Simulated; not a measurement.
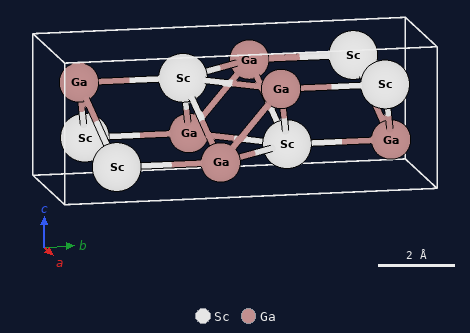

Fig. 1: The structure as given in the input (ball-and-stick view of the cell of the calculation, seen slightly off an axis). An atom can appear more than once, as a periodic image.

## Run report: ScGa, single-point calculation

System: ScGa (Cmcm, 8 atoms in the cell).
Method: DFT PBEsol, scalar-relativistic, plane waves, PAW, no spin polarisation.

The structure derives from an entry of the Crystallography Open Database. It belongs to a series of runs on one base structure; here: the same crystal in its conventional cell.

## The input
```yaml
crystal:
  lattice:
    - [3.9733209751, 0.0, 0.0]
    - [0.0, 10.1427332363, 0.0]
    - [0.0, 0.0, 3.8469126018]
  atoms:
    - { symbol: Sc, position: [0.0, 0.1396659525, 0.25] }
    - { symbol: Sc, position: [0.5, 0.3603340475, 0.75] }
    - { symbol: Sc, position: [0.5, 0.6396659525, 0.25] }
    - { symbol: Sc, position: [0.0, 0.8603340475, 0.75] }
    - { symbol: Ga, position: [0.0, 0.418979563, 0.25] }
    - { symbol: Ga, position: [0.5, 0.081020437, 0.75] }
    - { symbol: Ga, position: [0.5, 0.918979563, 0.25] }
    - { symbol: Ga, position: [0.0, 0.581020437, 0.75] }
basis:
  ecutwfc: 420
kpoints:
  mp_grid: { grid: [10, 4, 10] }
hamiltonian:
  xc: pbesol
scf:
  occupations: { method: gaussian, width: 0.1 }
output:
  forces: true
  stress: true
  eigenvalues: true
  write_density: true
  write_potential: true
  elf: true
  volumetric_format: npy
```

Launch command:
```bash
dft run input.yaml --threads 1 --pin off --max-ram 2560MiB --backend cpu --events-out ev --progress --plain --runs-dir out
```

## Output
```
Engine: dft, aarch64-unknown-linux-gnu
Pseudopotentials: kind: paw
Pseudopotential: Sc, paw, valence charge 11, recommended cutoff 420 eV (normal), Sc.paw
Pseudopotential: Ga, paw, valence charge 13, recommended cutoff 420 eV (normal), Ga.paw
Functional definition: PBEsol
  exchange = pbesol_x
  correlation = pbesol_c
Crystal: 8 atoms, lattice volume = 155.032 Å³
Basis set: ecut = 420 eV, 3045 PW (Γ), exchange–correlation on 54×144×54 points (8 copies of the dense FFT grid, shifted against one another)
Bands: 58, of which v1, the nominal top of the filled ones, is band 48 counted from 1 (47 counted from 0)
Symmetry: 16 space group operations
Space group: Cmcm (ITA 63), of the structure as read, at distance tolerance 5.4e-5 Å
k-points: 108 of 400
Non-local potential: Sc, projectors of the file, l = 0: 3, l = 1: 2, l = 2: 3, l = 3: 1
Non-local potential: Ga, projectors of the file, l = 0: 2, l = 1: 2, l = 2: 3, l = 3: 1
PAW form: soft (Blöchl's): semilocal exchange-correlation on the pseudo side does not see the compensation charge
PAW frozen core: Sc, regenerated for the run's functional, and the local potential with it (the file was generated under x = pbe(κ = 0.804, μ = 0.2195149727645171), c = pbe(β = 0.06672455060314922))
PAW frozen core: Ga, regenerated for the run's functional, and the local potential with it (the file was generated under x = pbe(κ = 0.804, μ = 0.2195149727645171), c = pbe(β = 0.06672455060314922))
PAW one-centre angular grid: Sc, 590 points (default); XC on 64 Gauss nodes
PAW one-centre angular grid: Ga, 590 points (default); XC on 64 Gauss nodes
Initial density: superposition of atomic densities (neutral atoms: chi_scale 0, normalization atom), corrected by the library's trained network
Initial wavefunctions: pseudopotential atomic-orbital guess
Functional: x = pbesol(κ = 0.804, μ = 0.12345679012345678), c = pbesol(β = 0.046)
SCF iter   1: F=—  HF=-23423.455816 eV  |F-HF|=—  |Δ(HF+E_count)|=         —  Δρ=4.81e-3  dr2=4.67e-2  ethr=1.77e-3  ⟨swp⟩=5.6  Hψ=24469  notcnv=0
preconditioner: auto → Kerker (q_TF=auto, 2.519 Å⁻¹)  [metal: Δε(μ)=0.005 eV  Ē_g=16.511 eV  σ=0.100 eV  W_gap=0.03  n_scr=48 (ndim 8)  ℏωp=28.0 eV  f_vac=0.000  D(μ)=7.33/eV (n_scr^D=56)]
SCF iter   2: F=—  HF=-23423.446193 eV  |F-HF|=—  |Δ(HF+E_count)|=   9.62e-3  Δρ=2.05e-3  dr2=1.30e-2  ethr=4.86e-5  ⟨swp⟩=3.0  Hψ=12171  notcnv=0  defer=176
SCF iter   3: F=—  HF=-23423.444142 eV  |F-HF|=—  |Δ(HF+E_count)|=   2.05e-3  Δρ=7.93e-4  dr2=1.57e-3  ethr=1.36e-5  ⟨swp⟩=2.0  Hψ=7174  notcnv=0  defer=176
SCF iter   4: F=—  HF=-23423.443715 eV  |F-HF|=—  |Δ(HF+E_count)|=   4.27e-4  Δρ=3.62e-4  dr2=4.20e-4  ethr=1.64e-6  ⟨swp⟩=2.0  Hψ=8526  notcnv=0  defer=176
SCF iter   5: F=—  HF=-23423.443610 eV  |F-HF|=—  |Δ(HF+E_count)|=   1.05e-4  Δρ=9.19e-5  dr2=1.41e-5  ethr=4.38e-7  ⟨swp⟩=2.0  Hψ=9406  notcnv=0  defer=176
SCF iter   6: F=—  HF=-23423.443542 eV  |F-HF|=—  |Δ(HF+E_count)|=   6.88e-5  Δρ=1.83e-5  dr2=5.65e-7  ethr=1.47e-8  ⟨swp⟩=2.0  Hψ=7057  notcnv=0  defer=176
SCF iter   7: F=-23423.443542 eV  HF=-23423.443542 eV  |F-HF|=4.90e-9  |Δ(HF+E_count)|=   1.14e-9  Δρ=4.50e-6  dr2=3.09e-8  ethr=1.04e-10  ⟨swp⟩=12.5  Hψ=38990  notcnv=0
SCF 1 converged in 7 iterations: F = -23423.443542 eV  dr2 = 3.09e-8
  greatest PAW one-centre occupation: 0.998 electrons in one spin orbital (limit 2), on the Sc atom at site 3 (counted from 0), in its partial waves of l = 0
```

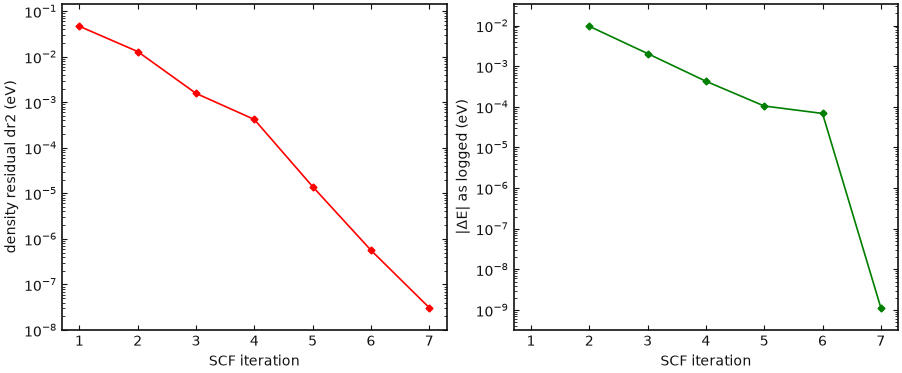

Fig. 2: Convergence of the self-consistent field: density residual dr2 and size of the energy change against the SCF iteration. The residual falls at every step.

```
SCF converged after 7 iterations
Free energy (F): -23423.443542 eV
Harris-Foulkes:  -23423.443542 eV  (|F-HF|=4.90e-9)
Internal energy: -23423.405514 eV  (E = F + TS)
E sigma→0 (E₀):  -23423.424528 eV
Entropy (-TS):   -0.038027 eV (-4.753 meV/atom)
Fermi energy:    10.387954 eV
--- Per-component energies (eV) ---
  E_band       = -698.876866
  E_kinetic    = 1513.496646
  E_local      = -10687.234418  (includes V_loc(G=0)·N_el)
  E_nonlocal   = 2022.564065
  E_hartree    = 4644.442269
  E_xc         = -695.722626
  E_vxc        = -757.048321  (∫ρ·V_xc dr)
  E_paw        = -11508.952728  (= ΣΔE_a)
  E_vpaw       = -2079.543304  (= ΣTr[D̂ρ^β])
  E_aug_tail   = -0.000455  (compensation charges beyond the density's cutoff)
  E_ewald      = -8715.966278
  E_core_change = 3.968011  (= ΣΔE_core)
  E_smearing   = -0.038027  (= −TS)
  E_closure    = 0.000000  (closes the sum)
  Σ components = -23423.443542   (vs F -23423.443542, Δ=0.00e0)
--- Forces (eV/Å), atoms counted from 1 ---
  atom   1  Sc     0.00000000    -0.00837915     0.00000000
  atom   2  Sc    -0.00000000     0.00837915     0.00000000
  atom   3  Sc     0.00000000    -0.00837915     0.00000000
  atom   4  Sc    -0.00000000     0.00837915     0.00000000
  atom   5  Ga     0.00000000     0.00534480    -0.00000000
  atom   6  Ga     0.00000000    -0.00534480    -0.00000000
  atom   7  Ga     0.00000000     0.00534480    -0.00000000
  atom   8  Ga    -0.00000000    -0.00534480    -0.00000000
  max |Σ_I F_I| component: 5.10e-18 eV/Å
--- Stress (GPa, compression-positive) ---
        0.036402       0.000000       0.000000
        0.000000      -0.007229       0.000000
        0.000000       0.000000      -0.041861
  P = ⅓ Tr σ = -0.0042 GPa (-0.042 kbar)
--- Band table (eV; the first three rows and the last of 108) ---
  k-point 0: bands = ["-38.7755", "-38.7640", "-38.7617", "-38.7502", "-17.5829", "-17.5244", "-17.5204", "-17.5047", "-17.4925", "-17.4874", "-17.4748", "-17.4588", "-17.4531", "-17.4456", "-17.4287", "-17.4111", "-3.9612", "-3.9553", "-3.8751", "-3.8686", "-3.8005", "-3.7959", "-3.7812", "-3.7788", "-3.7097", "-3.7002", "-3.6031", "-3.6008", "-3.5841", "-3.5817", "-3.5693", "-3.5688", "-3.5426", "-3.5421", "-3.4463", "-3.4415", "1.2810", "1.8646", "4.4775", "6.0162", "8.5246", "9.7941", "10.0252", "10.1589", "10.2580", "10.3205", "10.3493", "10.6740", "10.8470", "11.1644", "11.7663", "11.9989", "12.2211", "12.2799", "12.4019", "12.5023", "12.6339", "12.8310"]
  k-point 1: bands = ["-38.7747", "-38.7637", "-38.7615", "-38.7506", "-17.5788", "-17.5307", "-17.5187", "-17.5037", "-17.5024", "-17.4899", "-17.4752", "-17.4600", "-17.4499", "-17.4406", "-17.4321", "-17.4175", "-3.9589", "-3.9530", "-3.8606", "-3.8545", "-3.7990", "-3.7946", "-3.7797", "-3.7775", "-3.7157", "-3.7074", "-3.5965", "-3.5953", "-3.5833", "-3.5813", "-3.5686", "-3.5683", "-3.5499", "-3.5496", "-3.4527", "-3.4480", "1.3876", "1.9652", "4.5811", "6.0541", "8.5980", "9.3737", "9.4634", "9.8152", "9.9820", "10.2021", "10.3566", "10.9488", "11.1086", "11.5243", "11.5416", "11.9965", "12.0270", "12.0469", "12.3850", "12.4843", "12.5869", "12.8924"]
  k-point 2: bands = ["-38.7723", "-38.7629", "-38.7611", "-38.7518", "-17.5669", "-17.5452", "-17.5236", "-17.5136", "-17.5008", "-17.4961", "-17.4766", "-17.4637", "-17.4428", "-17.4420", "-17.4347", "-17.4326", "-3.9480", "-3.9424", "-3.8233", "-3.8183", "-3.7969", "-3.7931", "-3.7758", "-3.7741", "-3.7290", "-3.7230", "-3.5837", "-3.5830", "-3.5808", "-3.5798", "-3.5714", "-3.5707", "-3.5666", "-3.5665", "-3.4699", "-3.4655", "1.7053", "2.2659", "4.8768", "6.0662", "8.1016", "8.4958", "8.8065", "9.6258", "9.8893", "10.2002", "10.3599", "10.8930", "10.9820", "11.0768", "11.5328", "11.8079", "12.0962", "12.1983", "12.2283", "12.4278", "12.7973", "13.0077"]
  k-point 107: bands = ["-38.7588", "-38.7588", "-38.7588", "-38.7588", "-17.5487", "-17.5487", "-17.5487", "-17.5487", "-17.5093", "-17.5093", "-17.5093", "-17.5093", "-17.4499", "-17.4499", "-17.4499", "-17.4499", "-3.8457", "-3.8457", "-3.8457", "-3.8457", "-3.7796", "-3.7796", "-3.7796", "-3.7796", "-3.6730", "-3.6730", "-3.6730", "-3.6730", "-3.5729", "-3.5729", "-3.5729", "-3.5729", "-3.5211", "-3.5211", "-3.5211", "-3.5211", "4.5219", "4.5219", "4.5219", "4.5219", "8.4366", "8.4366", "8.4366", "8.4366", "9.1904", "9.1904", "9.1904", "9.1904", "10.3321", "10.3321", "10.3321", "10.3321", "13.1655", "13.1655", "13.1655", "13.1655", "13.4327", "13.4327"]
```

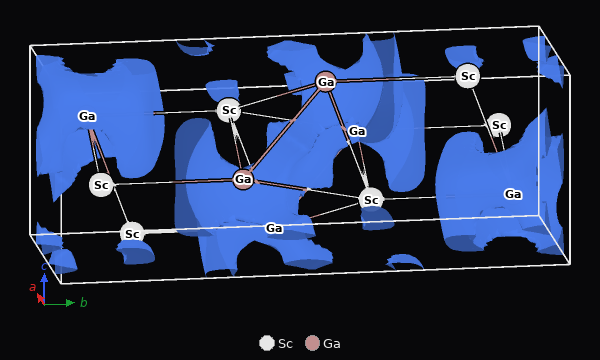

Fig. 3: Isosurface of the electron localisation function at 0.5 (blue), seen at an oblique angle. Only the valence region is drawn (cores and ρ < 0.01 e/Å³ removed). Sticks mark near contacts. The outline is the cell set on symmetry axes. Values along the shortest contacts: Ga–Ga (2.53 Å): the ELF is about 0.45 at the midpoint, which marks nearly free electrons, as in a simple metal. Sc–Ga (2.83 Å): the ELF is about 0.35 at the midpoint (no localised pair between them). The fields are those of the smooth PAW valence density.

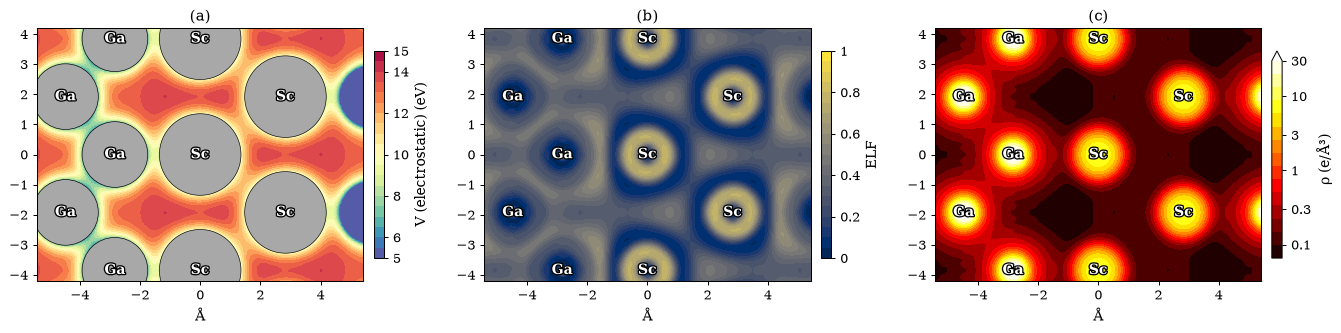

Fig. 4: (a) electrostatic potential (local pseudopotential plus Hartree) felt by an electron; (b) electron localisation function; (c) valence electron density on the (100) plane of the conventional cell. Grey discs, where drawn, cover atomic cores. The section cuts through Sc and Ga sites. Ga–Ga (2.53 Å): the density is about 0.34 e/Å³ at the midpoint; the ELF is about 0.45 at the midpoint, which marks metallic bonding. Sc–Ga (2.83 Å): ρ is about 0.24 e/Å³ halfway, with its minimum of 0.19 e/Å³ about 1.3 Å from Sc; the ELF is about 0.40 at the midpoint, as expected for nearly free electrons, as in a simple metal. Away from the nuclei the density in this plane falls to 0.07 e/Å³ at its lowest. The strong features right at Sc and Ga lie inside the PAW spheres (semicore, d or f shells) and say nothing about bonding. Outside the cores the potential energy rises away from the atoms and is highest about 2.3 Å from the nearest atoms; outside the discs it spans about 8 eV, and its zero is arbitrary.

## Results in brief

```csv
quantity,value
outcome,converged
space group (tolerance 0.01 Å),Cmcm (63)
electrons treated,96
free energy,−23423.4435 eV
Fermi energy,10.388 eV
gap on the k-point mesh,none (metallic)
pressure,0.00 GPa
largest force (length of the vector),0.008 eV/Å
hardware,"1 thread of Arm Neoverse V1, 24 GiB of memory available, shared host"
wall time,87 s
peak memory,0.85 GiB
```
